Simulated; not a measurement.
Field-gradient calculation, with input and output: AlP

AlP (F-43m, 2 atoms in the cell), computed with DFT, LDA, plane-wave PAW, default files, scalar-relativistic, no spin polarisation.

It belongs to a series of runs on one base structure; here: functional LDA at the relaxed positions. Figures and captions count atoms from 1; the log counts them from 0 in places.

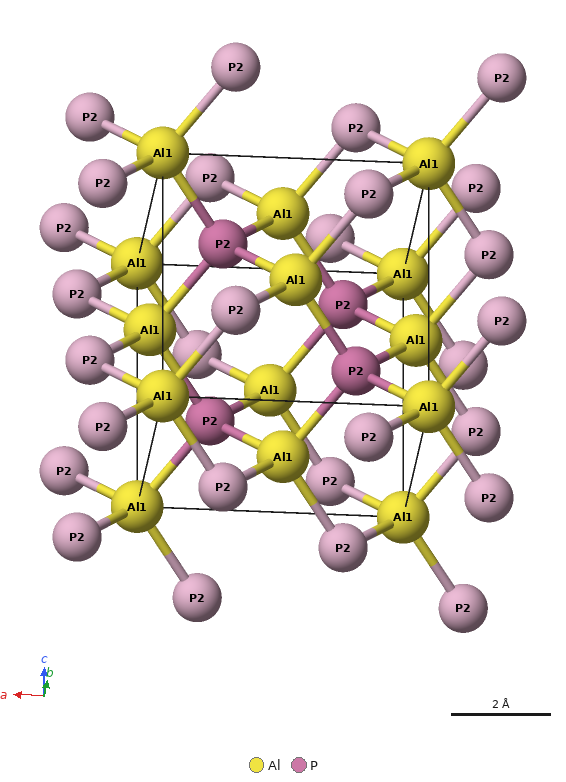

Fig. 1: The structure as given in the input (ball-and-stick view of the cell 4 times as large as that of the calculation, set on its symmetry axes, seen at an oblique angle; neighbours outside the cell are drawn fainter; atoms are numbered from 1 in the order of the input).

### The input
```yaml
crystal:
  lattice:
    - [0.0, 2.71, 2.71]
    - [2.71, 0.0, 2.71]
    - [2.71, 2.71, 0.0]
  atoms:
    - { symbol: Al, position: [0.0, 0.0, 0.0] }
    - { symbol: P, position: [0.25, 0.25, 0.25] }
kpoints:
  mp_grid: { grid: [14, 14, 14] }
scf:
  occupations: { method: fermi_dirac, width: 0.02 }
hamiltonian:
  xc: lda
  pseudopotentials: { kind: paw }
output:
  forces: true
  stress: true
  populations: true
  efg: { quadrupole_moments_barn: { Al: 0.1466 }, contact_densities: true }
  write_density: true
  write_potential: true
  elf: true
  volumetric_format: npy
```

Run as:
```bash
dft run input.yaml --threads 1 --pin off --max-ram 3072MiB --backend cpu --events-out ev --progress --plain --runs-dir out
```

### What the program printed
```
Engine: dft, x86_64-unknown-linux-gnu
Pseudopotentials: kind: paw
Pseudopotential: Al, paw, valence charge 3, recommended cutoff 420 eV (normal), Al.paw
Pseudopotential: P, paw, valence charge 5, recommended cutoff 420 eV (normal), P.paw
Functional definition: SPW92
  exchange = slater_x
  correlation = pw_c
Crystal: 2 atoms, lattice volume = 39.805 Å³
Basis set: ecut = 420 eV, 749 PW (Γ)
Bands: 8, of which v1, the nominal top of the filled ones, is band 4 counted from 1 (3 counted from 0)
Symmetry: 24 space group operations
Space group: F-43m (ITA 216), of the structure as read, at distance tolerance 3.4e-5 Å
k-points: 104 of 2744 (time reversal used)
Non-local potential: Al, projectors of the file, l = 0: 2, l = 1: 2, l = 2: 1
Non-local potential: P, projectors of the file, l = 0: 2, l = 1: 2, l = 2: 2
PAW form: soft (Blöchl's): semilocal exchange-correlation on the pseudo side does not see the compensation charge
PAW frozen core: Al, regenerated for the run's functional, and the local potential with it (the file was generated under x = pbe(κ = 0.804, μ = 0.2195149727645171), c = pbe(β = 0.06672455060314922))
PAW frozen core: P, regenerated for the run's functional, and the local potential with it (the file was generated under x = pbe(κ = 0.804, μ = 0.2195149727645171), c = pbe(β = 0.06672455060314922))
PAW one-centre angular grid: Al, 110 points (default); XC on 64 Gauss nodes
PAW one-centre angular grid: P, 110 points (default); XC on 64 Gauss nodes
Initial density: superposition of atomic densities (neutral atoms: chi_scale 0, normalization atom), corrected by the library's trained network
Initial wavefunctions: pseudopotential atomic-orbital guess
Functional: x = slater, c = lda
SCF iter   1: F=—  HF=-1240.044066 eV  |F-HF|=—  |Δ(HF+E_count)|=         —  Δρ=4.30e-3  dr2=7.24e-3  ethr=1.77e-3  ⟨swp⟩=6.5  Hψ=8125  notcnv=0
preconditioner: auto → none  [insulator: Δε(μ)=1.370 eV  Ē_g=9.971 eV  σ=0.020 eV  W_gap=1.00  n_scr=8 (ndim 8)  ℏωp=16.6 eV  f_vac=0.000  D(μ)=0.00/eV (n_scr^D=0)  ε∞_Penn≈3.8]
SCF iter   2: F=—  HF=-1240.042034 eV  |F-HF|=—  |Δ(HF+E_count)|=   2.03e-3  Δρ=1.93e-3  dr2=8.90e-4  ethr=9.05e-5  ⟨swp⟩=2.6  Hψ=2281  notcnv=0
SCF iter   3: F=—  HF=-1240.041847 eV  |F-HF|=—  |Δ(HF+E_count)|=   1.87e-4  Δρ=4.77e-4  dr2=7.74e-5  ethr=1.11e-5  ⟨swp⟩=2.0  Hψ=1077  notcnv=0
SCF iter   4: F=—  HF=-1240.041837 eV  |F-HF|=—  |Δ(HF+E_count)|=   1.07e-5  Δρ=3.24e-5  dr2=3.72e-7  ethr=9.67e-7  ⟨swp⟩=2.1  Hψ=1159  notcnv=0
iter 5 did not close the SCF: its close was put off for the readings that it lacked (scf_convergence_deferred on its scf_iter line)
SCF iter   5: F=-1240.041837 eV  HF=-1240.041837 eV  |F-HF|=1.08e-8  |Δ(HF+E_count)|=   1.02e-7  Δρ=7.38e-6  dr2=1.93e-8  ethr=4.65e-9  ⟨swp⟩=2.2  Hψ=1309  notcnv=0
SCF iter   6: F=-1240.041837 eV  HF=-1240.041837 eV  |F-HF|=6.87e-11  |Δ(HF+E_count)|=   7.26e-9  Δρ=5.68e-7  dr2=1.85e-10  ethr=2.42e-10  ⟨swp⟩=7.1  Hψ=6080  notcnv=0
SCF 1 converged in 6 iterations: F = -1240.041837 eV  dr2 = 1.85e-10
  greatest PAW one-centre occupation: 0.778 electrons in one spin orbital (limit 2), on the P atom at site 1 (counted from 0), in its partial waves of l = 0
```

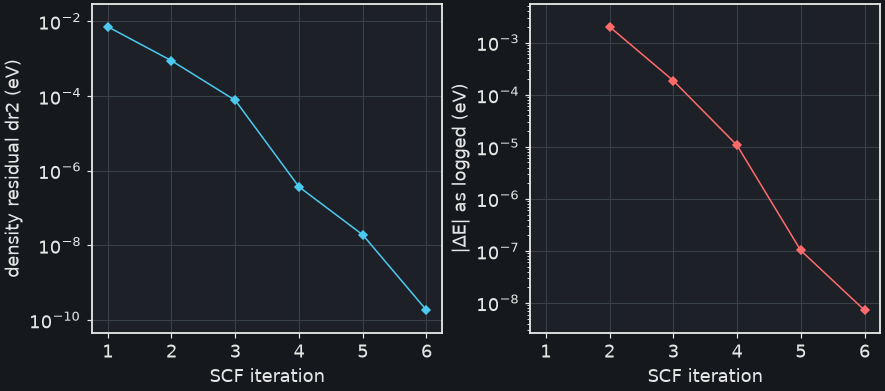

Fig. 2: Convergence of the self-consistent field: density residual dr2 and size of the energy change against the SCF iteration. The residual falls at every step.

```
SCF converged after 6 iterations
Free energy (F): -1240.041837 eV
Harris-Foulkes:  -1240.041837 eV  (|F-HF|=6.87e-11)
Internal energy: -1240.041837 eV  (E = F + TS)
E sigma→0 (E₀):  -1240.041837 eV
Fermi energy:    5.788553 eV
--- Per-component energies (eV) ---
  E_band       = 4.524981
  E_kinetic    = 94.768711
  E_local      = -82.491675  (includes V_loc(G=0)·N_el)
  E_nonlocal   = 46.823277
  E_hartree    = 24.378004
  E_xc         = -101.026417
  E_vxc        = -90.805585  (∫ρ·V_xc dr)
  E_paw        = -983.633500  (= ΣΔE_a)
  E_vpaw       = -12.525819  (= ΣTr[D̂ρ^β])
  E_aug_tail   = -0.000001  (compensation charges beyond the density's cutoff)
  E_ewald      = -239.033304
  E_core_change = 0.173068  (= ΣΔE_core)
  E_smearing   = -0.000000  (= −TS)
  E_closure    = 0.000000  (closes the sum)
  Σ components = -1240.041837   (vs F -1240.041837, Δ=0.00e0)
--- Forces (eV/Å), atoms counted from 1 ---
  atom   1  Al     0.00000000    -0.00000000    -0.00000000
  atom   2  P     -0.00000000    -0.00000000     0.00000000
  max |Σ_I F_I| component: 3.70e-17 eV/Å
--- Stress (GPa, compression-positive) ---
        0.699700      -0.000000       0.000000
       -0.000000       0.699700       0.000000
        0.000000       0.000000       0.699700
  P = ⅓ Tr σ = 0.6997 GPa (6.997 kbar)
--- PAW observables at the nuclei: V_zz in 10²¹ V/m², potentials from the cell's mean, atoms counted from 1 ---
  atom   1  Al V_zz =    -0.000000   η = 0.0000   by run symmetry: forbidden   C_q = -0.0000 MHz
            electrostatic potential = -1227.571761 V   contact ρ = 9984.409068 e/Å³
  atom   2  P  V_zz =    -0.000000   η = 0.0000   by run symmetry: forbidden
            electrostatic potential = -1493.944252 V   contact ρ = 15877.358305 e/Å³
--- Band table (eV; the first three rows and the last of 104) ---
  k-point 0: bands = ["-6.5567", "5.0789", "5.0789", "5.0789", "8.3738", "9.5852", "9.5852", "9.5852"]
  k-point 1: bands = ["-6.4983", "4.5832", "5.0249", "5.0249", "8.6627", "9.6788", "9.6910", "9.6910"]
  k-point 2: bands = ["-6.3259", "3.5448", "4.8865", "4.8865", "8.7316", "9.9411", "9.9411", "10.3777"]
  k-point 103: bands = ["-4.0654", "0.0374", "1.8444", "2.1881", "9.0311", "10.2730", "11.7247", "11.8953"]
--- Löwdin populations: 2 sites ---
  site symbol       q [e]
     0     Al      2.6237
     1      P      5.3175
  spilling = 0.007348 (of n_electrons = 8.000000)
```

### File populations.tsv
```
# site	symbol	l	j	q
# orbitals = lowdin
# n_electrons = 8.000000
# spilling = 0.007348
0	Al	0_3S	-	0.846220
0	Al	1_3P	-	1.777494
1	P	0_3S	-	1.325523
1	P	1_3P	-	3.991977
```

### File rho_z.tsv
```
# z_ang	rho[e/angstrom^3]
# format = dft-planar-average/11
# lattice	0.000000000	2.710000000	2.710000000
# lattice	2.710000000	0.000000000	2.710000000
# lattice	2.710000000	2.710000000	0.000000000
# sites	2
# site	13	0.000000000	0.000000000	0.000000000
# site	15	1.355000000	1.355000000	1.355000000
0.000000	2.292683e-1
0.141945	2.640054e-1
0.283890	2.933584e-1
0.425835	3.125691e-1
0.567781	3.197435e-1
0.709726	3.162312e-1
0.851671	3.050939e-1
0.993616	2.897701e-1
1.135561	2.736234e-1
1.277506	2.588558e-1
1.419451	2.449724e-1
1.561397	2.292681e-1
1.703342	2.096019e-1
1.845287	1.866246e-1
1.987232	1.632678e-1
2.129177	1.425219e-1
2.271122	1.260504e-1
2.413067	1.142444e-1
2.555013	1.067411e-1
2.696958	1.029462e-1
2.838903	1.023623e-1
2.980848	1.048290e-1
3.122793	1.109154e-1
3.264738	1.219495e-1
3.406683	1.393536e-1
3.548628	1.637743e-1
3.690574	1.945091e-1
```

### File v_z.tsv
```
# z_ang	v_es[eV]	v_tot[eV]
# format = dft-planar-average/11
# xc	lda
# density_cutoff_ev	1680
# datasets	Al=:simpson_from_first_knot:soft:shift=-2310594	P=:simpson_from_first_knot:soft:shift=-1724147
# lattice	0.000000000	2.710000000	2.710000000
# lattice	2.710000000	0.000000000	2.710000000
# lattice	2.710000000	2.710000000	0.000000000
# sites	2
# site	13	0.000000000	0.000000000	0.000000000
# site	15	1.355000000	1.355000000	1.355000000
0.000000	9.301583e-1	-9.778513e0
0.141945	-2.566675e-1	-1.129465e1
0.283890	-1.727735e0	-1.297755e1
0.425835	-3.205732e0	-1.455429e1
0.567781	-4.347679e0	-1.570256e1
0.709726	-4.891483e0	-1.618209e1
0.851671	-4.753641e0	-1.591449e1
0.993616	-4.028880e0	-1.497743e1
1.135561	-2.877703e0	-1.351926e1
1.277506	-1.400514e0	-1.166046e1
1.419451	3.703486e-1	-9.474370e0
1.561397	2.340267e0	-7.090953e0
1.703342	4.281176e0	-4.752970e0
1.845287	5.916680e0	-2.737793e0
1.987232	7.057941e0	-1.241679e0
2.129177	7.702334e0	-2.850114e-1
2.271122	7.976588e0	2.392088e-1
2.413067	7.958394e0	3.931291e-1
2.555013	7.654656e0	1.751465e-1
2.696958	7.054499e0	-4.308283e-1
2.838903	6.181963e0	-1.405914e0
2.980848	5.168553e0	-2.632269e0
3.122793	4.207192e0	-3.940807e0
3.264738	3.428970e0	-5.198624e0
3.406683	2.828837e0	-6.358669e0
3.548628	2.313009e0	-7.442402e0
3.690574	1.744958e0	-8.529135e0
```

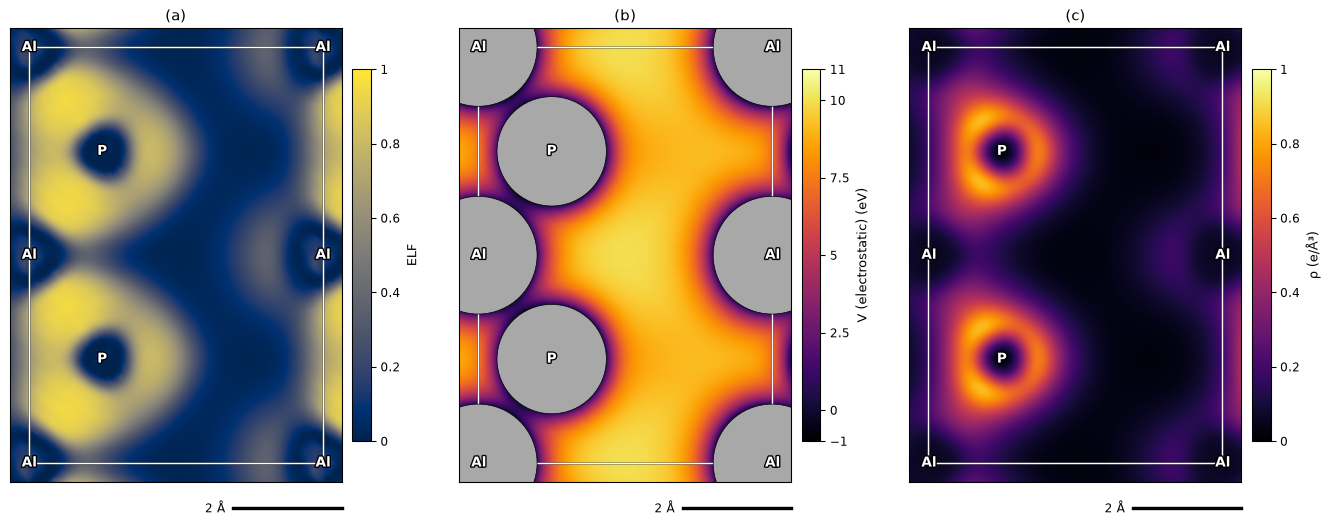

Fig. 3: (a) electron localisation function; (b) electrostatic potential energy of an electron; (c) valence charge density (pseudo) on the (011) plane of the conventional cell. Grey discs, where drawn, cover atomic cores. Al–P (2.35 Å): ρ at the midpoint is about 0.53 e/Å³; the ELF peaks at about 0.95 between the atoms, which marks a shared electron pair. Away from the nuclei the density in this plane falls to 0.02 e/Å³ at its lowest. Outside the cores the potential energy rises away from the atoms and is highest about 2.3 Å from the nearest atoms; outside the discs it spans about 10 eV, and its zero is arbitrary. The fields are those of the smooth PAW valence density.

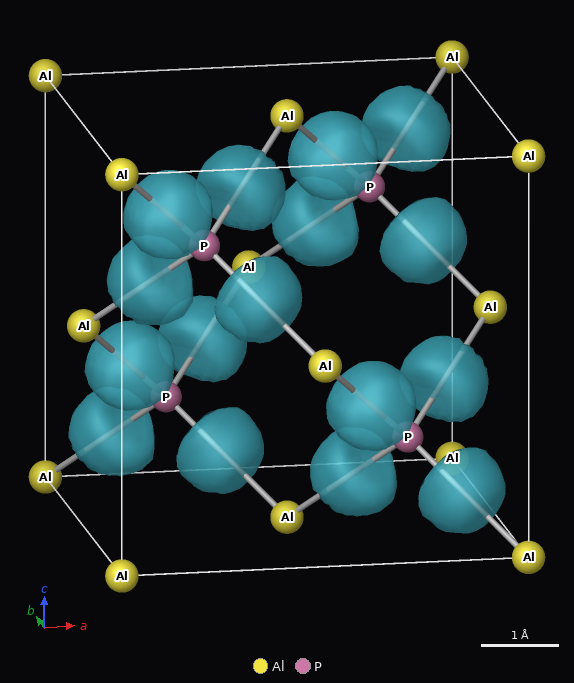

Fig. 4: Isosurface of the ELF at 0.85 (cyan), seen slightly off an axis. Only the valence region is drawn (cores and ρ < 0.01 e/Å³ removed). Sticks mark near contacts. The outline is the cell set on symmetry axes. The ELF exceeds this value in 16 regions between bonded Al–P atoms (shared pairs), counted in one cell of 8 atoms.

### Results in brief

- outcome: converged
- space group (tolerance 0.01 Å): F-43m (216)
- electrons treated: 8
- free energy: −1240.0418 eV
- Fermi energy: 5.789 eV
- gap on the k-point mesh: 1.41 eV
- pressure: 0.70 GPa
- field gradient V_zz (10²¹ V/m²): zero at all sites
- largest force (length of the vector): under 0.001 eV/Å
- hardware: 1 thread of Intel Xeon @ 2.50GHz (Skylake/Cascade Lake), 64 GiB of memory available, shared host
- wall time: 5.9 s
- peak memory: 0.42 GiB
